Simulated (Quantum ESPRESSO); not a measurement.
# E(θ) between the sublattices of VSe, part 2 of 3

Aim: the energy of VSe as two sets of moments turn from parallel to opposed.

Quantum ESPRESSO 7.5; PBEsol with U = 3.2 eV on V d (ortho-atomic projectors); plane waves with GBRV 1.5 PBEsol potentials, no spin-orbit coupling.

So far, absolute magnetization (μB): step 2 (the collinear order that defines the sublattices) 5.91; step 3 (ferromagnetic, Kohn–Sham states 29, start moments [2.0, 2.0 …) 6.21.

The database entry behind the starting cell is an old determination (1939), so it need not match the best structure at ambient conditions.

## 4. Angle 0°, no penalty

The two sets tilt by half the angle to either side of z. A collinear state is stationary and needs no penalty.

The input, pw.in:

```
&CONTROL
  calculation = 'scf'
  prefix = 'pwscf'
  outdir = './tmp'
  pseudo_dir = './pseudo'
  disk_io = 'nowf'
/
&SYSTEM
  ibrav = 0
  celldm(1) = 8
  nat = 4
  ntyp = 2
  ecutwfc = 34
  ecutrho = 238
  nbnd = 54
  occupations = 'smearing'
  smearing = 'fd'
  degauss = 0.00734986
  noncolin = .true.
  starting_magnetization(1) = 0.1877
  angle1(1) = 0
  angle2(1) = 0
  starting_magnetization(2) = 0
  nosym = .true.
/
&ELECTRONS
  conv_thr = 4d-08
  electron_maxstep = 150
  mixing_beta = 0.3
/
ATOMIC_SPECIES
V      50.9415 v_pbesol_v1.4.uspp.F.UPF
Se     78.9710 se_pbesol_v1.uspp.F.UPF
CELL_PARAMETERS alat
   0.8461248723012    0.0000000000000    0.0000000000000
  -0.4230624361506    0.7327656341971    0.0000000000000
   0.0000000000000    0.0000000000000    1.4154048673447
ATOMIC_POSITIONS crystal
V       0.0000000000    0.0000000000    0.0000000000
V       0.0000000000    0.0000000000    0.5000000000
Se      0.3333333333    0.6666666667    0.2500000000
Se      0.6666666667    0.3333333333    0.7500000000
K_POINTS automatic
4 4 2 0 0 0
HUBBARD {ortho-atomic}
U V-3d 3.2000
```

The run is started by

```
OMP_NUM_THREADS=1 mpirun -n 4 pw.x -nk 4 -in pw.in > pw.out
```

Log:

```text
[banner, memory and clock lines left out]
Program PWSCF v.7.5 starts

     Fixed quantization axis for GGA:     0.000000    0.000000    1.000000

     bravais-lattice index     =            0
     lattice parameter (alat)  =       8.0000  a.u.
     unit-cell volume          =     449.3143 (a.u.)^3
     number of atoms/cell      =            4
     number of atomic types    =            2
     number of electrons       =        38.00
     number of Kohn-Sham states=           54
     kinetic-energy cutoff     =      34.0000  Ry
     charge density cutoff     =     238.0000  Ry
     scf convergence threshold =      4.0E-08
     mixing beta               =       0.3000
     number of iterations used =            8  plain     mixing
     Exchange-correlation= SLA  PW   PSX  PSC
                           (   1   4  10   8   0   0   0)
     Noncollinear calculation without spin-orbit

     Hubbard projectors: ortho-atomic
     Hubbard parameters of DFT+U (Dudarev formulation) in eV:
     U(V-3d) =  3.2000

     Internal variables: lda_plus_u =T, lda_plus_u_kind = 0

     Internal variables: orbital_resolved =F, hub_pot_fix =F, apply_U = F

     [... lines left out ...]
     PseudoPot. # 1 for V  read from file:
     v_pbesol_v1.4.uspp.F.UPF
     Pseudo is Ultrasoft + core correction, Zval = 13.0

     PseudoPot. # 2 for Se read from file:
     se_pbesol_v1.uspp.F.UPF
     Pseudo is Ultrasoft + core correction, Zval =  6.0

     atomic species   valence    mass     pseudopotential
     V                13.00    50.94150     V ( 1.00)
     Se                6.00    78.97100     Se( 1.00)

     No symmetry found

   Cartesian axes

     site n.     atom                  positions (alat units)
         1        V      tau(   1) = (   0.0000000   0.0000000   0.0000000  )
         2        V      tau(   2) = (   0.0000000   0.0000000   0.7077024  )
         3        Se     tau(   3) = (  -0.0000000   0.4885104   0.3538512  )
         4        Se     tau(   4) = (   0.4230624   0.2442552   1.0615537  )

     number of k points=    32  Fermi-Dirac smearing, width (Ry)=  0.0073

     Dense  grid:    27775 G-vectors     FFT dimensions: (  36,  36,  60)

     Smooth grid:    12115 G-vectors     FFT dimensions: (  25,  25,  45)

     Check: negative core charge=   -0.000003
     Generating pointlists ...
     new r_m :   0.2488 (alat units)  1.9906 (a.u.) for type    1
     new r_m :   0.2488 (alat units)  1.9906 (a.u.) for type    2

     Initial potential from superposition of free atoms

     starting charge      37.9976, renormalised to      38.0000

     negative rho (up, down):  2.267E-03 0.000E+00

     STARTING HUBBARD OCCUPATIONS:

     ================= HUBBARD OCCUPATIONS ================
     ------------------------ ATOM    1 ------------------------
     Tr[ns(  1)] (up, down, total) =   3.00000  0.00000  3.00000
     [... lines left out ...]
     Atomic magnetic moment mx, my, mz =     0.000000    0.000000    3.000000
     ------------------------ ATOM    2 ------------------------
     Tr[ns(  2)] (up, down, total) =   3.00000  0.00000  3.00000
     [... lines left out ...]
     Atomic magnetic moment mx, my, mz =     0.000000    0.000000    3.000000

     Number of occupied Hubbard levels =    6.0000

     atom number    1 relative position :    0.0000   0.0000   0.0000
     charge :    11.108960  (integrated on a sphere of radius 0.249)
     magnetization :          0.000000    0.000000    2.032620
     magnetization/charge:    0.000000    0.000000    0.182971
     polar coord.: r, theta, phi [deg] :     2.032620    0.000000  360.000000

     atom number    2 relative position :    0.0000   0.0000   0.7077
     charge :    11.108960  (integrated on a sphere of radius 0.249)
     magnetization :          0.000000    0.000000    2.032620
     magnetization/charge:    0.000000    0.000000    0.182971
[...]
charge :     3.996465  (integrated on a sphere of radius 0.249)
     magnetization :          0.000000    0.000000    0.070388
     magnetization/charge:    0.000000    0.000000    0.017613
     polar coord.: r, theta, phi [deg] :     0.070388    0.000000  360.000000

     Atomic wfc used for Hubbard projectors are orthogonalized

     Starting wfcs are   56 randomized atomic wfcs

     Self-consistent Calculation

     iteration #  1     ecut=    34.00 Ry     beta= 0.30
     Davidson diagonalization with overlap
     ethr =  1.00E-02,  avg # of iterations =  4.0

     ================= HUBBARD OCCUPATIONS ================
     ------------------------ ATOM    1 ------------------------
     Tr[ns(  1)] (up, down, total) =   3.62141  0.45913  4.08054
     [... lines left out ...]
     Atomic magnetic moment mx, my, mz =    -0.000000    0.000000    3.162272
     ------------------------ ATOM    2 ------------------------
     Tr[ns(  2)] (up, down, total) =   3.62146  0.45915  4.08061
     [... lines left out ...]
     Atomic magnetic moment mx, my, mz =     0.000000    0.000000    3.162311

     Number of occupied Hubbard levels =    8.1611

     Threshold (ethr) on eigenvalues was too large:
     Diagonalizing with lowered threshold

     Davidson diagonalization with overlap
     ethr =  2.86E-04,  avg # of iterations =  2.3

     negative rho (up, down):  2.175E-03 0.000E+00

     total energy              =    -376.34202549 Ry
     estimated scf accuracy    <       0.10138621 Ry

     total magnetization       =     0.00     0.00     5.92 Bohr mag/cell
     absolute magnetization    =     6.42 Bohr mag/cell

     [... further iterations left out ...]

     iteration # 14     ecut=    34.00 Ry     beta= 0.30
     Davidson diagonalization with overlap
     ethr =  4.00E-09,  avg # of iterations =  2.1

     negative rho (up, down):  2.226E-03 0.000E+00

     atom number    1 relative position :    0.0000   0.0000   0.0000
     charge :    11.162391  (integrated on a sphere of radius 0.249)
     magnetization :         -0.000000    0.000000    2.508733
     magnetization/charge:   -0.000000    0.000000    0.224749
     polar coord.: r, theta, phi [deg] :     2.508733    0.000000  360.000000

     atom number    2 relative position :    0.0000   0.0000   0.7077
     charge :    11.162414  (integrated on a sphere of radius 0.249)
     magnetization :          0.000000   -0.000000    2.508742
     magnetization/charge:    0.000000   -0.000000    0.224749
     polar coord.: r, theta, phi [deg] :     2.508742    0.000000  360.000000

     atom number    3 relative position :   -0.0000   0.4885   0.3539
     charge :     4.082148  (integrated on a sphere of radius 0.249)
     magnetization :         -0.000000   -0.000000   -0.040774
     magnetization/charge:   -0.000000   -0.000000   -0.009988
     polar coord.: r, theta, phi [deg] :     0.040774  180.000000  360.000000

     atom number    4 relative position :    0.4231   0.2443   1.0616
     charge :     4.082147  (integrated on a sphere of radius 0.249)
     magnetization :         -0.000000   -0.000000   -0.040775
     magnetization/charge:   -0.000000   -0.000000   -0.009989
     polar coord.: r, theta, phi [deg] :     0.040775  180.000000  360.000000

     End of self-consistent calculation

     ================= HUBBARD OCCUPATIONS ================
     ------------------------ ATOM    1 ------------------------
     Tr[ns(  1)] (up, down, total) =   3.42953  0.43189  3.86143
     [... lines left out ...]
     Atomic magnetic moment mx, my, mz =    -0.000000    0.000000    2.997642
     ------------------------ ATOM    2 ------------------------
     Tr[ns(  2)] (up, down, total) =   3.42955  0.43190  3.86145
     [... lines left out ...]
     Atomic magnetic moment mx, my, mz =     0.000000   -0.000000    2.997647

     Number of occupied Hubbard levels =    7.7229
     [... lines left out ...]
     the Fermi energy is    12.7905 ev

!    total energy              =    -376.42638112 Ry
     estimated scf accuracy    <       0.00000003 Ry
     smearing contrib. (-TS)   =      -0.00037045 Ry
     internal energy E=F+TS    =    -376.42601067 Ry

     The total energy is F=E-TS. E is the sum of the following terms:
     one-electron contribution =    -134.69528530 Ry
     hartree contribution      =      84.69911278 Ry
     xc contribution           =     -98.59371108 Ry
     ewald contribution        =    -228.03800416 Ry
     Hubbard energy            =       0.20187709 Ry

     total magnetization       =    -0.00    -0.00     5.99 Bohr mag/cell
     absolute magnetization    =     6.21 Bohr mag/cell

     convergence has been achieved in  14 iterations
```

Elapsed: 32 s, on 4 MPI ranks of Arm Neoverse V2, shared host; peak memory 0.51 GiB.

Spin moment in the atom's sphere by atom:

```
atom  x (μB)  y (μB)  z (μB)  size
  V1    0.00    0.00    2.51  2.51
  V2    0.00    0.00    2.51  2.51
 Se3    0.00    0.00   -0.04  0.04
 Se4    0.00    0.00   -0.04  0.04
```

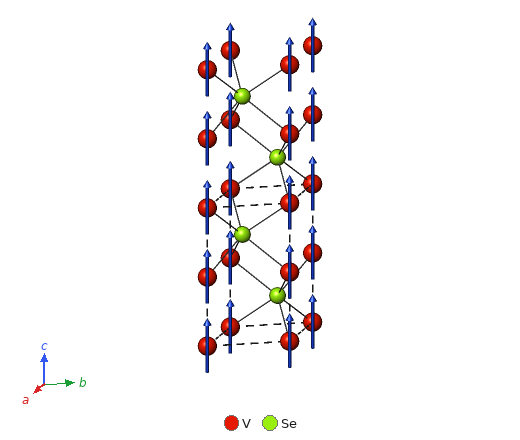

Spin moment in the atom's sphere as arrows, the longest 2.51 μB. Bonds to atoms that aren't drawn are left out. 1×1×2 cells are drawn. Some periodic images of atoms are drawn too.

Numbers from this step:

* smearing term TS: 0.005040 eV
* magnetization: 0, 0, 5.993 μB
* absolute magnetization: 6.21 μB
* final state: ferromagnetic

## 5. Angle 45°, lambda 0.5 Ry

A penalty pulls the polar angle of each moment to the typed one; its size and its azimuth are free.

pw.in: that of step 4 with these lines changed.

```diff
@@ -11,3 +11,3 @@
   nat = 4
-  ntyp = 2
+  ntyp = 3
   ecutwfc = 34
@@ -20,5 +20,12 @@
   starting_magnetization(1) = 0.1877
-  angle1(1) = 0
+  angle1(1) = 22.499
   angle2(1) = 0
-  starting_magnetization(2) = 0
+  starting_magnetization(2) = 0.1877
+  angle1(2) = 22.499
+  angle2(2) = 180
+  starting_magnetization(3) = 0.0067
+  angle1(3) = 180
+  angle2(3) = 0
+  constrained_magnetization = 'atomic direction'
+  lambda = 0.5
   nosym = .true.
@@ -31,3 +38,4 @@
 ATOMIC_SPECIES
-V      50.9415 v_pbesol_v1.4.uspp.F.UPF
+V1     50.9415 v_pbesol_v1.4.uspp.F.UPF
+V2     50.9415 v_pbesol_v1.4.uspp.F.UPF
 Se     78.9710 se_pbesol_v1.uspp.F.UPF
@@ -38,4 +46,4 @@
 ATOMIC_POSITIONS crystal
-V       0.0000000000    0.0000000000    0.0000000000
-V       0.0000000000    0.0000000000    0.5000000000
+V1      0.0000000000    0.0000000000    0.0000000000
+V2      0.0000000000    0.0000000000    0.5000000000
 Se      0.3333333333    0.6666666667    0.2500000000
@@ -45,2 +53,3 @@
 HUBBARD {ortho-atomic}
-U V-3d 3.2000
+U V1-3d 3.2000
+U V2-3d 3.2000
```

Log:

```text
     [... lines left out ...]
Program PWSCF v.7.5 starts
     [... lines left out ...]
     number of atoms/cell      =            4
     [... lines left out ...]
     number of electrons       =        38.00
     number of Kohn-Sham states=           54
     kinetic-energy cutoff     =      34.0000  Ry
     charge density cutoff     =     238.0000  Ry
     scf convergence threshold =      4.0E-08
     [... lines left out ...]
     Noncollinear calculation without spin-orbit
     [... lines left out ...]
     No symmetry found
     [... lines left out ...]
     number of k points=    32  Fermi-Dirac smearing, width (Ry)=  0.0073
     [... lines left out ...]
     iteration # 16     ecut=    34.00 Ry     beta= 0.30
     [... lines left out ...]
     constraint energy (Ry) =      0.00056599
     atom number    1 relative position :    0.0000   0.0000   0.0000
     [... lines left out ...]
     magnetization :          1.066556   -0.000001    2.203398
     [... lines left out ...]
     atom number    2 relative position :    0.0000   0.0000   0.7077
     [... lines left out ...]
     magnetization :         -1.066552   -0.000008    2.203387
     [... lines left out ...]
     atom number    3 relative position :   -0.0000   0.4885   0.3539
     [... lines left out ...]
     magnetization :         -0.000000   -0.000000   -0.038526
     [... lines left out ...]
     atom number    4 relative position :    0.4231   0.2443   1.0616
     [... lines left out ...]
     magnetization :         -0.000000    0.000000   -0.038526
     [... lines left out ...]
     Tr[ns(  1)] (up, down, total) =   3.24895  0.62143  3.87038
     [... lines left out ...]
     Tr[ns(  2)] (up, down, total) =   3.24893  0.62142  3.87036
     [... lines left out ...]
     the Fermi energy is    12.6077 ev
!    total energy              =    -376.43387073 Ry
     estimated scf accuracy    <       0.00000003 Ry
     smearing contrib. (-TS)   =      -0.00005520 Ry
     [... lines left out ...]
     total magnetization       =     0.00    -0.00     5.24 Bohr mag/cell
     absolute magnetization    =     6.04 Bohr mag/cell
     [... lines left out ...]
     convergence has been achieved in  16 iterations
```

Wall time 37 s (4 MPI ranks); peak memory 0.52 GiB.

Spin moment in the atom's sphere by atom:

```
atom  x (μB)  y (μB)  z (μB)  size
  V1    1.07    0.00    2.20  2.45
  V2   -1.07    0.00    2.20  2.45
 Se3    0.00    0.00   -0.04  0.04
 Se4    0.00    0.00   -0.04  0.04
```

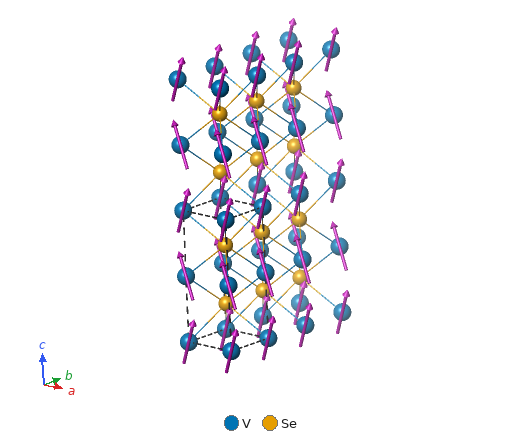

Spin moment in the atom's sphere as arrows, the longest 2.45 μB. Bonds to atoms that aren't drawn are left out. 1×3×2 cells are drawn. Some periodic images of atoms are drawn too.

Read from the output:

```yaml
smearing_term_ts: 7.51e-4 eV
magnetization: 0, 0, 5.236 μB
absolute_magnetization: 6.039 μB
penalty_energy: 7.701 meV
final_state: non-collinear
```

## 6. Angle 90°, lambda 0.5 Ry

pw.in: that of step 5 with these lines changed.

```diff
@@ -20,8 +20,8 @@
   starting_magnetization(1) = 0.1877
-  angle1(1) = 22.499
+  angle1(1) = 45
   angle2(1) = 0
   starting_magnetization(2) = 0.1877
-  angle1(2) = 22.499
+  angle1(2) = 45
   angle2(2) = 180
-  starting_magnetization(3) = 0.0067
+  starting_magnetization(3) = 0.005
   angle1(3) = 180
```

Log:

```text
     [... lines left out ...]
Program PWSCF v.7.5 starts
     [... lines left out ...]
     number of atoms/cell      =            4
     [... lines left out ...]
     number of electrons       =        38.00
     number of Kohn-Sham states=           54
     kinetic-energy cutoff     =      34.0000  Ry
     charge density cutoff     =     238.0000  Ry
     scf convergence threshold =      4.0E-08
     [... lines left out ...]
     Noncollinear calculation without spin-orbit
     [... lines left out ...]
     No symmetry found
     [... lines left out ...]
     number of k points=    32  Fermi-Dirac smearing, width (Ry)=  0.0073
     [... lines left out ...]
     iteration # 13     ecut=    34.00 Ry     beta= 0.30
     [... lines left out ...]
     constraint energy (Ry) =      0.00010004
     atom number    1 relative position :    0.0000   0.0000   0.0000
     [... lines left out ...]
     magnetization :          1.746647    0.000003    1.698255
     [... lines left out ...]
     atom number    2 relative position :    0.0000   0.0000   0.7077
     [... lines left out ...]
     magnetization :         -1.746649   -0.000010    1.698256
     [... lines left out ...]
     atom number    3 relative position :   -0.0000   0.4885   0.3539
     [... lines left out ...]
     magnetization :          0.000000    0.000000   -0.029725
     [... lines left out ...]
     atom number    4 relative position :    0.4231   0.2443   1.0616
     [... lines left out ...]
     magnetization :          0.000000    0.000000   -0.029725
     [... lines left out ...]
     Tr[ns(  1)] (up, down, total) =   2.94816  0.92440  3.87257
     [... lines left out ...]
     Tr[ns(  2)] (up, down, total) =   2.94817  0.92440  3.87257
     [... lines left out ...]
     the Fermi energy is    12.6418 ev
!    total energy              =    -376.44003183 Ry
     estimated scf accuracy    <       0.00000003 Ry
     smearing contrib. (-TS)   =      -0.00003205 Ry
     [... lines left out ...]
     total magnetization       =    -0.00    -0.00     4.03 Bohr mag/cell
     absolute magnetization    =     5.98 Bohr mag/cell
     [... lines left out ...]
     convergence has been achieved in  13 iterations
```

Run time: 31 s. Hardware: 4 MPI ranks; peak memory 0.52 GiB.

This step gave:

```yaml
smearing_term_ts: 4.36e-4 eV
magnetization: 0, 0, 4.028 μB
absolute_magnetization: 5.976 μB
penalty_energy: 1.361 meV
final_state: non-collinear
largest_moment: 2.436 μB
```

## 7. Angle 180°, no penalty

pw.in: that of step 6 with these lines changed.

```diff
@@ -20,12 +20,8 @@
   starting_magnetization(1) = 0.1877
-  angle1(1) = 45
+  angle1(1) = 90
   angle2(1) = 0
   starting_magnetization(2) = 0.1877
-  angle1(2) = 45
+  angle1(2) = 90
   angle2(2) = 180
-  starting_magnetization(3) = 0.005
-  angle1(3) = 180
-  angle2(3) = 0
-  constrained_magnetization = 'atomic direction'
-  lambda = 0.5
+  starting_magnetization(3) = 0
   nosym = .true.
```

Log:

```text
     [... lines left out ...]
Program PWSCF v.7.5 starts
     [... lines left out ...]
     number of atoms/cell      =            4
     [... lines left out ...]
     number of electrons       =        38.00
     number of Kohn-Sham states=           54
     kinetic-energy cutoff     =      34.0000  Ry
     charge density cutoff     =     238.0000  Ry
     scf convergence threshold =      4.0E-08
     [... lines left out ...]
     Noncollinear calculation without spin-orbit
     [... lines left out ...]
     No symmetry found
     [... lines left out ...]
     number of k points=    32  Fermi-Dirac smearing, width (Ry)=  0.0073
     [... lines left out ...]
     iteration # 13     ecut=    34.00 Ry     beta= 0.30
     [... lines left out ...]
     atom number    1 relative position :    0.0000   0.0000   0.0000
     [... lines left out ...]
     magnetization :          2.436430    0.000013    0.000034
     [... lines left out ...]
     atom number    2 relative position :    0.0000   0.0000   0.7077
     [... lines left out ...]
     magnetization :         -2.436425    0.000030    0.000004
     [... lines left out ...]
     atom number    3 relative position :   -0.0000   0.4885   0.3539
     [... lines left out ...]
     magnetization :         -0.000001   -0.000000   -0.000000
     [... lines left out ...]
     atom number    4 relative position :    0.4231   0.2443   1.0616
     [... lines left out ...]
     magnetization :         -0.000001   -0.000000   -0.000000
     [... lines left out ...]
     Tr[ns(  1)] (up, down, total) =   1.93623  1.93619  3.87242
     [... lines left out ...]
     Tr[ns(  2)] (up, down, total) =   1.93621  1.93620  3.87241
     [... lines left out ...]
     the Fermi energy is    12.7674 ev
!    total energy              =    -376.44581182 Ry
     estimated scf accuracy    <       0.00000001 Ry
     smearing contrib. (-TS)   =      -0.00001069 Ry
     [... lines left out ...]
     total magnetization       =     0.00     0.00     0.00 Bohr mag/cell
     absolute magnetization    =     5.91 Bohr mag/cell
     convergence has been achieved in  13 iterations
```

Wall time 32 s (4 MPI ranks); peak memory 0.52 GiB.

Numbers from this step:

| Quantity | Value |
| --- | --- |
| smearing term TS | 1.45e-4 eV |
| magnetization | 0, 0, 0 μB |
| absolute magnetization | 5.913 μB |
| final state | antiferromagnetic |
| largest moment | 2.436 μB |

(Continued in part 3 of 3.)

[Logs and program files are shortened in this print: banners, set-up blocks, solver, clock and traceback lines can be left out without a mark of their own.]

[Logs are printed without paths, hosts, clocks, repeated set-up lines and the standing remarks that a program may print on its own settings, such as how far it seeks lower states.]

[Hosts, paths, dates, database ids (printed as entryN), source tags and the programs' standing remarks are cut or masked in the printed files.]

[Where a cell is said to come from a database of computed structures, the database is the Materials Project.]
